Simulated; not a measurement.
# Which axis? Three views of BiSe

BiSe in the orthorhombic space group Immm; a = 3.762 Å, b = 4.778 Å and c = 6.029 Å. Cell and atoms were relaxed with PBEsol.

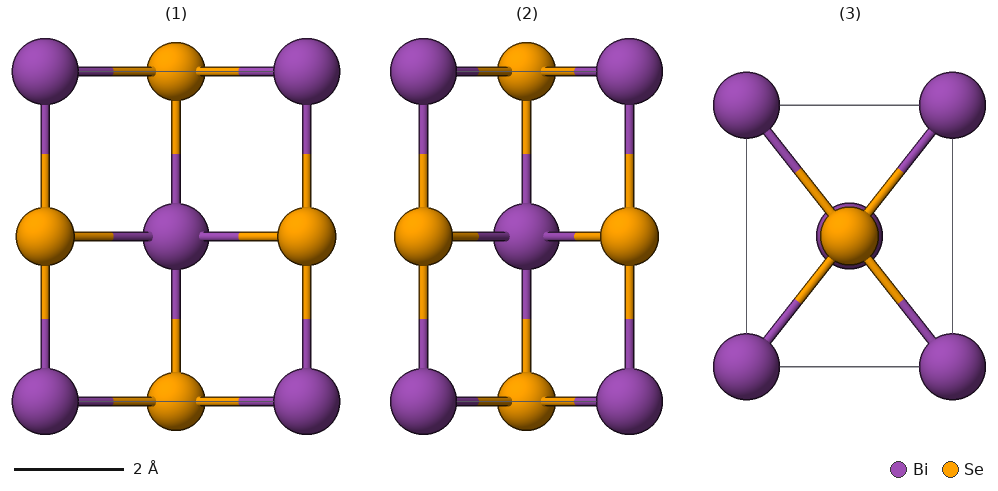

## Read from the plot

1. Panel (1) looks down which axis?
2. Panel (2) looks down which axis?
3. Panel (3) looks down which axis?

## Answers

1. Down a: its outline is spanned by b and c (4.78 by 6.03 Å), which the scale bar confirms.
2. Down b: its outline is spanned by a and c (3.76 by 6.03 Å), which the scale bar confirms.
3. Down c: its outline is spanned by a and b (3.76 by 4.78 Å), which the scale bar confirms.

Atoms that lie behind one another merge in such a view: the 15 balls drawn show at 9 places down a, 9 places down b and 5 places down c.

Measured cost: 22 s on 4 threads of Arm Neoverse V2, shared host (cell relaxation, PBEsol, BiSe, 2 atoms, k-mesh 14×14×14, cutoff 420 eV).
